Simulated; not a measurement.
# Magnons of AlFe₃C

AlFe₃C, cubic, space group Pm3̄m (No. 221), a = 3.790 Å. Magnons computed with PBEsol, from exchange couplings between the atomic moments.

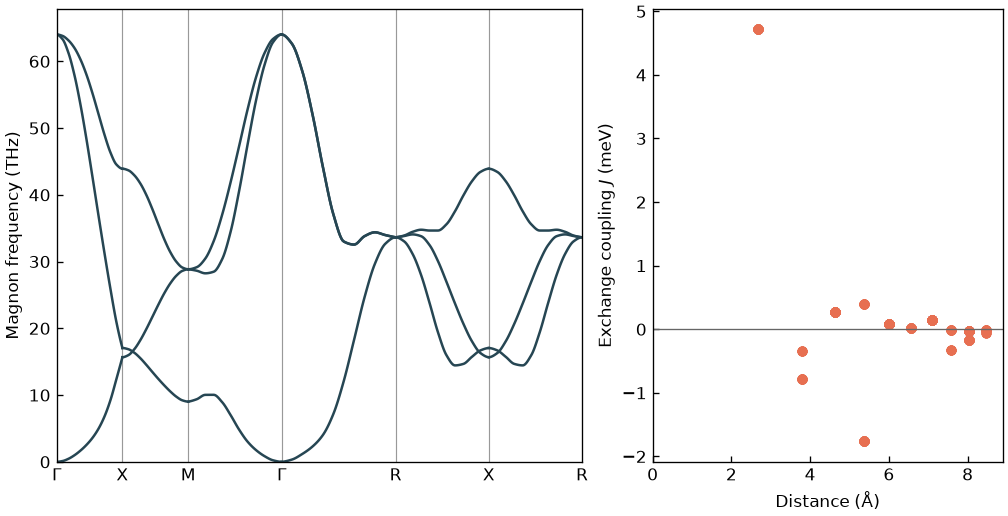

The order computed is ferromagnetic, with moments of 1.01 μB on Fe. It is the lowest of the few orders that were tried for this material, which needn't be the order found in nature. Three branches, one for each magnetic atom of the cell, reach up to 64.03 THz, at Γ. From Γ towards X the energy starts as the square of the wavevector, as it should in a ferromagnet. The right-hand panel shows the strongest couplings. The largest, 4.7 meV between Fe atoms 2.68 Å apart, favours parallel moments. Energies are minus the sum of J e·e′ over all pairs, each counted twice, with unit vectors e. Spin–orbit coupling, which would open a small gap at Γ, and the damping by electron–hole excitations are left out. In a metal that damping can wash out the upper part of the spectrum.

The run says nothing on whether this crystal structure is the stable one.

The run (SCF, exchange couplings and bands, from a saved state, PBEsol, spin-polarised, AlFe3C, 5 atoms, k-mesh 10×10×10, cutoff 420 eV) took 11 min on 4 threads of Intel Xeon 6975P-C (Granite Rapids), shared host. The earlier runs whose files it reads are not counted.
